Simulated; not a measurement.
# Direct or indirect: BeSe (F-43m)

```
Se Be
1.0
     0.00000    2.53500    2.53500
     2.53500    0.00000    2.53500
     2.53500    2.53500    0.00000
Se Be
1 1
Direct
  0.75000 0.75000 0.75000
  0.00000 0.00000 0.00000
```

Method: PBE, independent particles, without spin-orbit coupling, line width 0.15 eV (Gaussian). The band structure gives a fundamental gap of 2.54 eV. The spectrum of vertical transitions near the edge:

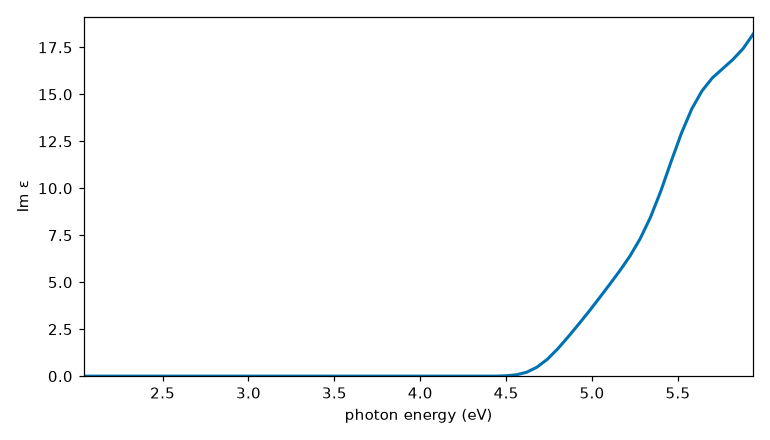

Question: Is the gap direct or indirect, and about where do vertical transitions set in?

Answer: Indirect, by the band path, whose least direct gap is 4.69 eV. The curves fit this: they stay near zero above 2.54 eV and rise only from about 4.7 eV, though a forbidden direct transition would look alike. Lines are broadened by 0.15 eV, which spreads the edge, and phonons, which would give weak absorption from the fundamental gap up, are left out.

Measured cost of the runs behind these results (PBE, BeSe, 2 atoms, k-mesh 8×8×8, cutoff 420 eV), all on 4 threads of AMD EPYC 9R45 (Zen 5), shared host:

| run | dense mesh | wall time |
| --- | --- | --- |
| SCF and bands | – | 0.35 s |
| SCF and optical response | 12×12×12 | 2.6 s |

[Logs are printed without paths, hosts, clocks, repeated set-up lines and the standing remarks that a program may print on its own settings, such as how far it seeks lower states.]
